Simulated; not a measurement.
# The antisite Be_H (site 2) in BeH2 (Ibam) at charge +2

Aim: the structure, spin and electronic states of Be_H (site 2) in BeH2 (Ibam) with charge +2. The model is a cell of 72 host atoms with 1 H taken out and 1 Be put in.

Program: an electronic-structure code. Level of theory: plane-wave PAW DFT, PBEsol; relaxation and single points of a defect supercell at fixed charge in a uniform background. Results are calculated unless marked as measured.

## (1) The structure

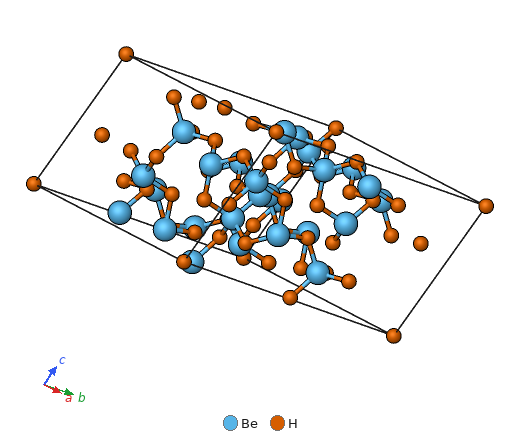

The cell as given, slightly off an axis (beryllium blue, hydrogen orange). Bonds to atoms that aren't drawn are left out. Some periodic images of atoms are drawn too.

The cell holds 72 atoms: 25 Be and 47 H. Its edges and angles: a = 11.555 Å, b = 8.530 Å, c = 9.625 Å, α = 78.8°, β = 46.4°, γ = 54.8°. It derives from BeH2 (space group Ibam). Nearest the centre at fractional (0.539, 0.461, 0.280): Be55 at 0.00 Å, Be23 at 1.44 Å, Be14 at 1.44 Å, H70 at 2.33 Å, H66 at 2.33 Å, H43 at 2.34 Å, H41 at 2.34 Å, H35 at 2.38 Å. The cell carries charge +2.

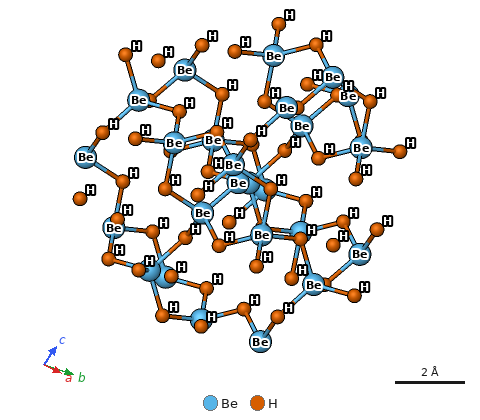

The atoms within 5 Å of the centre. Bonds to atoms that aren't drawn are left out.

The host's dielectric constants go in as inputs: (3.63, 3.74, 3.59) for the electrons alone, (4.37, 5.16, 5.26) with the ions, from a response run on this crystal (DFPT, PBEsol) at that run's own cell.

The cell's shortest repeat is 8.0 Å.

The total moment is held at 1 μB.

## (2) Geometry, PBEsol

Random displacements of about 0.05 Å break the site symmetry at the start, so that the relaxation can reach a distorted minimum if there is one. Forces are taken at one point at (¼, ¼, ¼). The cell holds 2 electrons fewer than the neutral one, with a uniform background that keeps it neutral on the whole. The electron count is odd, so at least one spin is unpaired; this run locks the moment at 1 μB.

File qp2_M1.relax/input.yaml:

```yaml
crystal:
  lattice:
    - [0.0, 8.75735955, 7.53777216]
    - [3.99332615, 0.0, 7.53777216]
    - [3.99332615, 8.75735955, 0.0]
  atoms:
    - { symbol: Be, position: [0.125, 0.625, 0.375] }
    - { symbol: Be, position: [0.375, 0.875, 0.625] }
    - { symbol: Be, position: [0.625, 0.125, 0.875] }
    - { symbol: Be, position: [0.875, 0.375, 0.125] }
    - { symbol: Be, position: [0.125, 0.625, 0.875] }
    - { symbol: Be, position: [0.375, 0.875, 0.125] }
    - { symbol: Be, position: [0.625, 0.125, 0.375] }
    - { symbol: Be, position: [0.875, 0.375, 0.625] }
    - { symbol: Be, position: [0.02468412, 0.47531588, 0.64340939] }
    - { symbol: Be, position: [0.27468412, 0.72531588, 0.89340939] }
    - { symbol: Be, position: [0.52468412, 0.97531588, 0.14340939] }
    - { symbol: Be, position: [0.77468412, 0.22531588, 0.39340939] }
    - { symbol: Be, position: [0.14340939, 0.35659061, 0.02468412] }
    - { symbol: Be, position: [0.39340939, 0.60659061, 0.27468412] }
    - { symbol: Be, position: [0.64340939, 0.85659061, 0.52468412] }
    - { symbol: Be, position: [0.89340939, 0.10659061, 0.77468412] }
    - { symbol: Be, position: [0.10659061, 0.89340939, 0.22531588] }
    - { symbol: Be, position: [0.35659061, 0.14340939, 0.47531588] }
    - { symbol: Be, position: [0.60659061, 0.39340939, 0.72531588] }
    - { symbol: Be, position: [0.85659061, 0.64340939, 0.97531588] }
    - { symbol: Be, position: [0.22531588, 0.77468412, 0.60659061] }
    - { symbol: Be, position: [0.47531588, 0.02468412, 0.85659061] }
    - { symbol: Be, position: [0.72531588, 0.27468412, 0.10659061] }
    - { symbol: Be, position: [0.97531588, 0.52468412, 0.35659061] }
    - { symbol: H, position: [0.16190418, 0.99209117, 0.24854513] }
    - { symbol: H, position: [0.41190418, 0.24209117, 0.49854513] }
    - { symbol: H, position: [0.66190418, 0.49209117, 0.74854513] }
    - { symbol: H, position: [0.91190418, 0.74209117, 0.99854513] }
    - { symbol: H, position: [0.00790883, 0.83809582, 0.40254049] }
    - { symbol: H, position: [0.25790883, 0.08809582, 0.65254049] }
    - { symbol: H, position: [0.50790883, 0.33809582, 0.90254049] }
    - { symbol: H, position: [0.75790883, 0.58809582, 0.15254049] }
    - { symbol: H, position: [0.24854513, 0.59745951, 0.66190418] }
    - { symbol: H, position: [0.49854513, 0.84745951, 0.91190418] }
    - { symbol: H, position: [0.74854513, 0.09745951, 0.16190418] }
    - { symbol: H, position: [0.99854513, 0.34745951, 0.41190418] }
    - { symbol: H, position: [0.09745951, 0.74854513, 0.99209117] }
    - { symbol: H, position: [0.34745951, 0.99854513, 0.24209117] }
    - { symbol: H, position: [0.59745951, 0.24854513, 0.49209117] }
    - { symbol: H, position: [0.84745951, 0.49854513, 0.74209117] }
    - { symbol: H, position: [0.21958051, 0.78041949, 0.46069034] }
    - { symbol: H, position: [0.46958051, 0.03041949, 0.71069034] }
    - { symbol: H, position: [0.71958051, 0.28041949, 0.96069034] }
    - { symbol: H, position: [0.96958051, 0.53041949, 0.21069034] }
    - { symbol: H, position: [0.21069034, 0.28930966, 0.46958051] }
    - { symbol: H, position: [0.46069034, 0.53930966, 0.71958051] }
    - { symbol: H, position: [0.71069034, 0.78930966, 0.96958051] }
    - { symbol: H, position: [0.96069034, 0.03930966, 0.21958051] }
    - { symbol: H, position: [0.03041949, 0.46958051, 0.78930966] }
    - { symbol: H, position: [0.28041949, 0.71958051, 0.03930966] }
    - { symbol: H, position: [0.53041949, 0.96958051, 0.28930966] }
    - { symbol: H, position: [0.78041949, 0.21958051, 0.53930966] }
    - { symbol: H, position: [0.03930966, 0.96069034, 0.78041949] }
    - { symbol: H, position: [0.28930966, 0.21069034, 0.03041949] }
    - { symbol: H, position: [0.53930966, 0.46069034, 0.28041949] }
    - { symbol: H, position: [0.78930966, 0.71069034, 0.53041949] }
    - { symbol: H, position: [0.15254049, 0.50145487, 0.25790883] }
    - { symbol: H, position: [0.40254049, 0.75145487, 0.50790883] }
    - { symbol: H, position: [0.65254049, 0.00145487, 0.75790883] }
    - { symbol: H, position: [0.90254049, 0.25145487, 0.00790883] }
    - { symbol: H, position: [0.00145487, 0.65254049, 0.58809582] }
    - { symbol: H, position: [0.25145487, 0.90254049, 0.83809582] }
    - { symbol: H, position: [0.50145487, 0.15254049, 0.08809582] }
    - { symbol: H, position: [0.75145487, 0.40254049, 0.33809582] }
    - { symbol: H, position: [0.24209117, 0.41190418, 0.84745951] }
    - { symbol: H, position: [0.49209117, 0.66190418, 0.09745951] }
    - { symbol: H, position: [0.74209117, 0.91190418, 0.34745951] }
    - { symbol: H, position: [0.99209117, 0.16190418, 0.59745951] }
    - { symbol: H, position: [0.08809582, 0.25790883, 0.00145487] }
    - { symbol: H, position: [0.33809582, 0.50790883, 0.25145487] }
    - { symbol: H, position: [0.58809582, 0.75790883, 0.50145487] }
    - { symbol: H, position: [0.83809582, 0.00790883, 0.75145487] }
  supercell: [1, 1, 1]
  defects: [{ substitution: { at: 54, symbol: Be } }]
total_charge: 2
basis:
  ecutwfc: 420
  xc_grid: 2
hamiltonian:
  xc: pbesol
kpoints:
  mp_grid: { grid: [1, 1, 1], shift: [0.25, 0.25, 0.25] }
magnetization:
  spin_polarized: true
  initial_magnetization: 1
  spin_locking: { lock_magnetization: hard }
scf:
  occupations: { method: fixed }
  max_iter: 80
output:
  forces: true
  charged_corrections: { epsilon: [3.63, 3.74, 3.59], static_epsilon: [4.37, 5.16, 5.26] }
relax:
  f_tol: 0.02
  max_steps: 80
  random_displacement: { amplitude: 0.05, seed: 2916 }
checkpoint:
  write: "../qp2_M1.relax.run"
  compress: false
  write_wavefunctions: true
  write_every: 100000
```

Launch:

```bash
dft run input.yaml --threads 4 --pin off --max-ram 7536MiB --backend cpu --events-out ev --progress --plain --runs-dir out
```

Numbers of over 12 decimals in the logs are rounded to 6 here.

The log of the run:

```text
[... repeated set-up lines and file paths are left out, and long positions are rounded to six places ...]
Engine: dft, aarch64-unknown-linux-gnu
Pseudopotentials: kind: paw
Pseudopotential: Be, paw, valence charge 2, recommended cutoff 420 eV (normal), Be.paw
Pseudopotential: H, paw, valence charge 1, recommended cutoff 420 eV (normal), H.paw
Functional definition: PBEsol
  exchange = pbesol_x
  correlation = pbesol_c
Crystal: 72 atoms, lattice volume = 527.207 Å³
Basis set: ecut = 420 eV, 10305 PW (Γ), exchange–correlation on 160×120×144 points (8 copies of the dense FFT grid, shifted against one another)
Bands: 120, of which v1, the nominal top of the filled ones, is band 48 counted from 1 (47 counted from 0)
Symmetry: 1 space group operations
k-points: 1
Non-local potential: Be, projectors of the file, l = 0: 2, l = 1: 2, l = 2: 1
Non-local potential: H, projectors of the file, l = 0: 2, l = 1: 1
PAW form: soft (Blöchl's): semilocal exchange-correlation on the pseudo side does not see the compensation charge
PAW frozen core: Be, regenerated for the run's functional, and the local potential with it (the file was generated under x = pbe(κ = 0.804, μ = 0.219515), c = pbe(β = 0.066725))
PAW one-centre angular grid: Be, 110 points (default); XC on 64 Gauss nodes
PAW one-centre angular grid: H, 110 points (default); XC on 64 Gauss nodes
Initial density: superposition of atomic densities (chi_scale 0.1, normalization cell, long waves kept (reshape's long-wave potential 0.06 eV rms))
Starting moments: Σ|m| = 1 μB on 72 of 72 sites
Initial wavefunctions: pseudopotential atomic-orbital guess
Functional: x = pbesol(κ = 0.804, μ = 0.123457), c = pbesol(β = 0.046)
SCF iter   1: F=—  HF=-3000.455768 eV  |F-HF|=—  |Δ(HF+E_count)|=         —  Δρ=4.35e-2 (↑4.35e-2 ↓4.30e-2)  dr2=3.55e1  dr2_m=4.80e-2  M=1.000 μB ∫|m|=1.008 μB  β_m=0.30  ethr=3.10e-3  ⟨swp⟩=6.0  Hψ=904  notcnv=0  defer=138
preconditioner: auto → Resta (q_TF=auto, 2.050 Å⁻¹)  ε∞=2.6  [insulator: Δε(μ)=0.269 eV  Ē_g=12.362 eV  n_scr=78 (ndim 8)  ℏωp=15.8 eV  f_vac=0.000  ε∞_Penn≈2.6]
spin=Collinear: Resta preconditioning applied to the charge; magnetization (m = ρ↑ − ρ↓) channel mixes plain (no charge-response kernel on spin).
SCF iter   2: F=—  HF=-2994.152430 eV  |F-HF|=—  |Δ(HF+E_count)|=    6.30e0  Δρ=3.01e-2 (↑3.01e-2 ↓2.94e-2)  dr2=1.75e1  dr2_m=1.11e-2  M=1.000 μB ∫|m|=1.012 μB  β_m=0.64  ethr=3.10e-3  ⟨swp⟩=3.0  Hψ=354  notcnv=0  defer=140
SCF iter   3: F=—  HF=-2988.497168 eV  |F-HF|=—  |Δ(HF+E_count)|=    5.66e0  Δρ=9.09e-3 (↑3.25e-3 ↓9.09e-3)  dr2=2.61e0  dr2_m=5.95e-2  M=1.000 μB ∫|m|=1.058 μB  β_m=0.51  ethr=3.10e-3  ⟨swp⟩=3.0  Hψ=210  notcnv=0  defer=140
SCF iter   4: F=—  HF=-2988.107808 eV  |F-HF|=—  |Δ(HF+E_count)|=   3.89e-1  Δρ=2.11e-3 (↑1.99e-3 ↓2.11e-3)  dr2=7.34e-2  dr2_m=4.29e-4  M=1.000 μB ∫|m|=1.053 μB  β_m=0.76  ethr=2.74e-3  ⟨swp⟩=2.0  Hψ=260  notcnv=0  defer=140
SCF iter   5: F=—  HF=-2988.143564 eV  |F-HF|=—  |Δ(HF+E_count)|=   3.58e-2  Δρ=6.78e-4 (↑5.04e-4 ↓6.78e-4)  dr2=1.30e-2  dr2_m=1.50e-4  M=1.000 μB ∫|m|=1.062 μB  β_m=0.72  ethr=7.72e-5  ⟨swp⟩=2.5  Hψ=195  notcnv=0  defer=141
SCF iter   6: F=—  HF=-2988.144457 eV  |F-HF|=—  |Δ(HF+E_count)|=   8.93e-4  Δρ=2.06e-4 (↑1.81e-4 ↓2.06e-4)  dr2=8.92e-4  dr2_m=1.35e-5  M=1.000 μB ∫|m|=1.064 μB  β_m=0.81  ethr=1.36e-5  ⟨swp⟩=3.5  Hψ=200  notcnv=0  defer=141
SCF iter   7: F=—  HF=-2988.145543 eV  |F-HF|=—  |Δ(HF+E_count)|=   1.09e-3  Δρ=1.27e-4 (↑4.22e-5 ↓1.27e-4)  dr2=3.24e-4  dr2_m=1.57e-5  M=1.000 μB ∫|m|=1.064 μB  β_m=0.75  ethr=9.39e-7  ⟨swp⟩=2.0  Hψ=315  notcnv=0  defer=141
SCF iter   8: F=—  HF=-2988.145563 eV  |F-HF|=—  |Δ(HF+E_count)|=   1.97e-5  Δρ=2.41e-5 (↑1.72e-5 ↓2.41e-5)  dr2=1.03e-5  dr2_m=4.56e-7  M=1.000 μB ∫|m|=1.065 μB  β_m=0.75  ethr=3.41e-7  ⟨swp⟩=2.5  Hψ=195  notcnv=0  defer=141
SCF iter   9: F=—  HF=-2988.145572 eV  |F-HF|=—  |Δ(HF+E_count)|=   9.54e-6  Δρ=7.06e-6 (↑7.06e-6 ↓6.78e-6)  dr2=8.02e-7  dr2_m=7.88e-8  M=1.000 μB ∫|m|=1.065 μB  β_m=0.80  ethr=1.05e-8  ⟨swp⟩=3.0  Hψ=438  notcnv=0
SCF iter  10: F=—  HF=-2988.145573 eV  |F-HF|=—  |Δ(HF+E_count)|=   1.03e-6  Δρ=2.72e-6 (↑1.78e-6 ↓2.72e-6)  dr2=1.10e-7  dr2_m=1.18e-8  M=1.000 μB ∫|m|=1.065 μB  β_m=0.80  ethr=8.44e-10  ⟨swp⟩=2.0  Hψ=343  notcnv=0
SCF iter  11: F=-2988.145573 eV  HF=-2988.145573 eV  |F-HF|=3.56e-9  |Δ(HF+E_count)|=   6.19e-8  Δρ=1.01e-6 (↑1.01e-6 ↓8.28e-7)  dr2=8.06e-9  dr2_m=3.06e-9  M=1.000 μB ∫|m|=1.065 μB  ethr=1.15e-10  ⟨swp⟩=2.0  Hψ=343  notcnv=0
SCF 1 converged in 11 iterations: F = -2988.145573 eV  dr2 = 8.06e-9
  greatest PAW one-centre occupation: 0.602 electrons in one spin orbital (limit 2), on the Be atom at site 54 (counted from 0), in its partial waves of l = 0
relax step   1: F+E_penalty+E_count = -2988.14557345 eV  Δ(F+E_penalty+E_count) = +0.000e0 eV  max|allowed force component| = 1.331e1 eV/Å  Δτ_max = 0.0000 Å  (11 SCF iters, dr2 threshold 1.00e-5 eV, accepted)
[...]
relax step   2: F+E_penalty+E_count = -2992.54073558 eV  Δ(F+E_penalty+E_count) = -4.395e0 eV  max|allowed force component| = 7.513e0 eV/Å  Δτ_max = 0.1949 Å  (7 SCF iters, dr2 threshold 1.00e-4 eV, accepted)
[...]
relax step  11: F+E_penalty+E_count = -2997.82835186 eV  Δ(F+E_penalty+E_count) = -2.834e-2 eV  max|allowed force component| = 9.151e-2 eV/Å  Δτ_max = 0.0974 Å  (8 SCF iters, accepted)
relax step  12: F+E_penalty+E_count = -2997.84418974 eV  Δ(F+E_penalty+E_count) = -1.584e-2 eV  max|allowed force component| = 7.726e-2 eV/Å  Δτ_max = 0.1000 Å  (7 SCF iters, dr2 threshold 1.37e-6 eV, accepted)
relax step  13: F+E_penalty+E_count = -2997.86447112 eV  Δ(F+E_penalty+E_count) = -2.028e-2 eV  max|allowed force component| = 5.287e-2 eV/Å  Δτ_max = 0.1499 Å  (7 SCF iters, dr2 threshold 1.53e-6 eV, accepted)
relax step  14: F+E_penalty+E_count = -2997.86407556 eV  Δ(F+E_penalty+E_count) = +3.956e-4 eV  max|allowed force component| = 1.819e-1 eV/Å  Δτ_max = 0.1672 Å  (7 SCF iters, dr2 threshold 1.31e-6 eV, rejected (line search))
relax step  15: F+E_penalty+E_count = -2997.87246477 eV  Δ(F+E_penalty+E_count) = -7.994e-3 eV  max|allowed force component| = 3.773e-2 eV/Å  Δτ_max = 0.0836 Å  (6 SCF iters, accepted)
relax step  16: F+E_penalty+E_count = -2997.87341892 eV  Δ(F+E_penalty+E_count) = -9.542e-4 eV  max|allowed force component| = 1.211e-2 eV/Å  Δτ_max = 0.0206 Å  (6 SCF iters, dr2 threshold 6.67e-7 eV, accepted)
[...]
relax step  17: F+E_penalty+E_count = -2997.87341892 eV  Δ(F+E_penalty+E_count) = -1.137e-10 eV  max|allowed force component| = 1.211e-2 eV/Å  Δτ_max = 0.0000 Å  (2 SCF iters, accepted)
NSCF: frozen V_eff on 1 k-points
the band table was solved once a step of the walk had ended and its energy, with any forces and stress, was formed, with the checks that follow a solve (1626 applications of the Hamiltonian). They found nothing against the state; [...]
SCF converged after 2 iterations
Magnetization: 1.0000 μB (48.0000 up, 47.0000 down)
Absolute magnetization: 1.0653 μB (∫|ρ↑−ρ↓|, with the PAW one-centre terms)
Spin contamination: 0.0027 ħ² per cell (⟨S²⟩ above its minimum at these occupations)
Per-site moments (μB) at R_I (Å): [(0.00206005, 0.589597), (0.00183021, 0.585518), (-3.685324001535229e-6, 0.588751), [... 69 left out ...]
Free energy (F): -2997.873419 eV
Harris-Foulkes:  -2997.873419 eV  (|F-HF|=5.18e-10)
Internal energy: -2997.873419 eV  (E = F + TS)
E sigma→0 (E₀):  -2997.873419 eV
Fermi energy:    1.014317 (↑ 1.014317, ↓ -0.919036) eV
--- Per-component energies (eV) ---
  E_band       = -318.740844
  E_kinetic    = 1111.459482
  E_local      = -980.058333  (includes V_loc(G=0)·N_el)
  E_nonlocal   = 184.266795
  E_hartree    = 223.966462
  E_xc         = -873.271419
  E_vxc        = -1018.751780  (∫ρ·V_xc dr)
  E_paw        = -1453.633515  (= ΣΔE_a)
  E_vpaw       = -63.530254  (= ΣTr[D̂ρ^β])
  E_aug_tail   = -0.059678  (compensation charges beyond the density's cutoff)
  E_ewald      = -1210.781497
  E_core_change = 0.238283  (= ΣΔE_core)
  E_smearing   = -0.000000  (= −TS)
  E_closure    = -0.000000  (closes the sum)
  E_deformation_potential = 18.583704  (in the stress; not in F)
  Σ components = -2997.873419   (vs F -2997.873419, Δ=0.00e0)
--- Forces (eV/Å), atoms counted from 1 ---
  atom   1  Be    -0.00133608    -0.00676208    -0.01210818
  atom   2  Be     0.00510615    -0.00508467     0.00958384
  [... 11 atoms left out ...]
  atom  14  Be    -0.00551870     0.00965501    -0.00127213
  [... 8 atoms left out ...]
  atom  23  Be     0.00333759    -0.00759212     0.00055731
  [... 11 atoms left out ...]
  atom  35  H     -0.00397650    -0.00313141    -0.00023083
  [... 5 atoms left out ...]
  atom  41  H     -0.00131144    -0.00469326    -0.00339353
  [... 1 atom left out ...]
  atom  43  H     -0.00508413    -0.00448797    -0.00023278
  [... 11 atoms left out ...]
  atom  55  Be    -0.00041412    -0.00425955    -0.00081252
  [... 2 atoms left out ...]
  atom  58  H     -0.00089901     0.00092557    -0.00373127
  [... 1 atom left out ...]
  atom  60  H      0.00020615    -0.00117409    -0.00148945
  [... 5 atoms left out ...]
  atom  66  H     -0.00027143    -0.00357492     0.00030838
  [... 3 atoms left out ...]
  atom  70  H     -0.00000164    -0.00513311    -0.00086141
  [... 2 atoms left out ...]
  max |Σ_I F_I| component: 3.72e-6 eV/Å
--- Charged-cell corrections in eV (Makov–Payne, q = +2.000 e, ε = [4.370, 5.160, 5.260]) ---
  F (periodic)     = -2997.873419  (uncorrected; the corrections below are reported, never added to it)
  E_corr1          = +2.077756  (monopole, q²α_M/2ε̄L, of the cell on which ε is isotropic)
  F Makov-Payne    = -2995.795663  (F + E_corr1; no measured alignment; for a localised charge, not one spread in a band: unchecked)
  no potential alignment in this run, which stands beside a crystal: run the host's input off dft write-host-input, and read the two finished runs by dft place-levels (neither reads a slab, a wire or a sheet, whose cell leaves a vacuum)
--- Band table (eV) ---
  k-point 0 ↑: bands = ["-8.4181", "-7.1686", "-6.9384", "-6.4529", [... 112 left out ...] "12.3642", "12.4307", "12.5116", "12.6847"]
  k-point 0 ↓: bands = ["-8.3569", "-7.1292", "-6.9038", "-6.4235", [... 112 left out ...] "12.3895", "12.4794", "12.5684", "12.7443"]
--- Relaxed structure (17 steps of the walk, 15 accepted, 0 SCFs on fresh bases) ---
  F+E_penalty+E_count = -2997.87341892 eV   max|allowed force component| = 1.211e-2 eV/Å
  atoms:
    - { symbol: Be, position: [0.126212, 0.619549, 0.372092] }
    - { symbol: Be, position: [0.381048, 0.881204, 0.622766] }
    [... 11 atoms left out ...]
    - { symbol: Be, position: [0.381409, 0.615884, 0.275808] }
    [... 8 atoms left out ...]
    - { symbol: Be, position: [0.728154, 0.270347, 0.098154] }
    [... 11 atoms left out ...]
    - { symbol: H, position: [0.748704, 0.098900, 0.161880] }
    [... 5 atoms left out ...]
    - { symbol: H, position: [0.207377, 0.784154, 0.464397] }
    [... 1 atom left out ...]
    - { symbol: H, position: [0.709328, 0.283813, 0.964048] }
    [... 11 atoms left out ...]
    - { symbol: Be, position: [0.497970, 0.502887, 0.514968] }
    [... 2 atoms left out ...]
    - { symbol: H, position: [0.414074, 0.728462, 0.503820] }
    [... 1 atom left out ...]
    - { symbol: H, position: [0.898019, 0.256548, 0.004962] }
    [... 5 atoms left out ...]
    - { symbol: H, position: [0.505740, 0.655134, 0.101123] }
    [... 3 atoms left out ...]
    - { symbol: H, position: [0.342710, 0.498206, 0.251522] }
    [... 2 atoms left out ...]
```

It took 91 s on 4 threads of Arm Neoverse V1, shared host; peak memory 1.1 GiB; 5.9 min of CPU time.

[end of part 1 of 2]

[Logs are printed without paths, hosts, clocks, repeated set-up lines and the standing remarks that a program may print on its own settings, such as how far it seeks lower states.]

[Hosts, paths, dates, database ids (printed as entryN), source tags and the programs' standing remarks are cut or masked in the printed files.]

[A defect's name tells the site on which it was built; relaxed atoms can leave that site.]

[For some hosts the program warned that the k-mesh of the response run may be too coarse for force constants and the static dielectric constant; such warnings are not shown here.]
